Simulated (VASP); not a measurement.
# Neighbours in LaC₂, shell by shell

LaC₂ in the tetragonal space group I4/mmm; a = 3.936 Å and c = 6.561 Å. This is the relaxed structure, by r²SCAN with rVV10 dispersion in VASP.

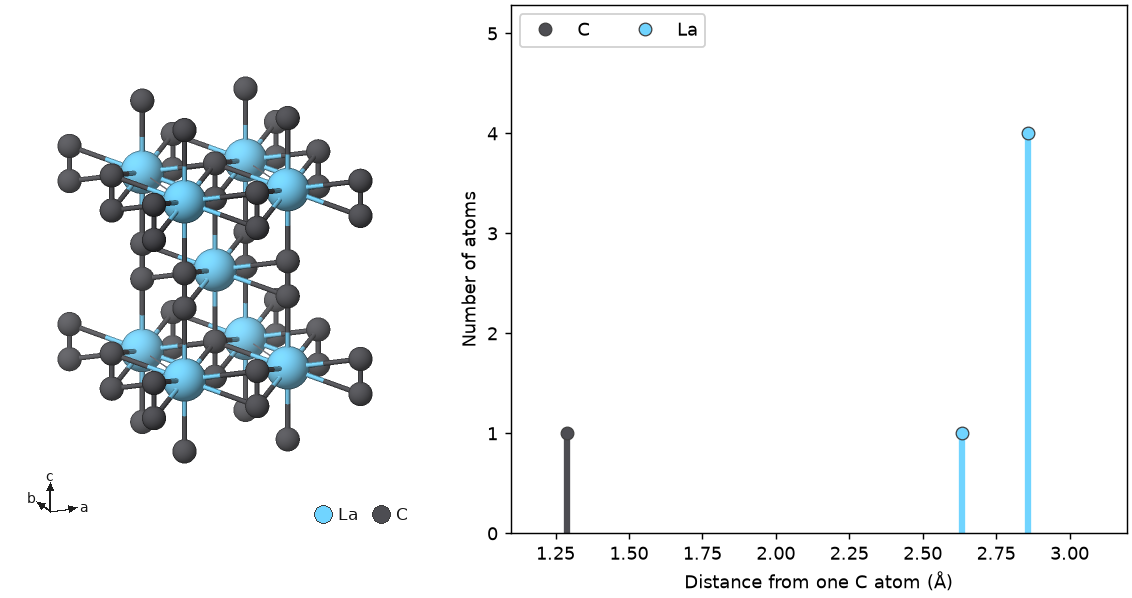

Counting outward from one C, the atoms come in shells: 1 C at 1.29 Å, 1 La at 2.63 Å and 4 La at 2.86 Å. A pair distribution function has its peaks at these distances, each broadened by the atoms' motion. The nearest atoms are C themselves.

| distance (Å) | element | atoms |
| --- | --- | --- |
| 1.291 | C | 1 |
| 2.635 | La | 1 |
| 2.857 | La | 4 |

Measured cost: 9.4 min on 4 MPI ranks of Intel Xeon Platinum 8488C (Sapphire Rapids), shared host (VASP, cell relaxation, r2SCAN+rVV10, LaC2, 3 atoms, k-mesh 12×12×12, cutoff 520 eV).
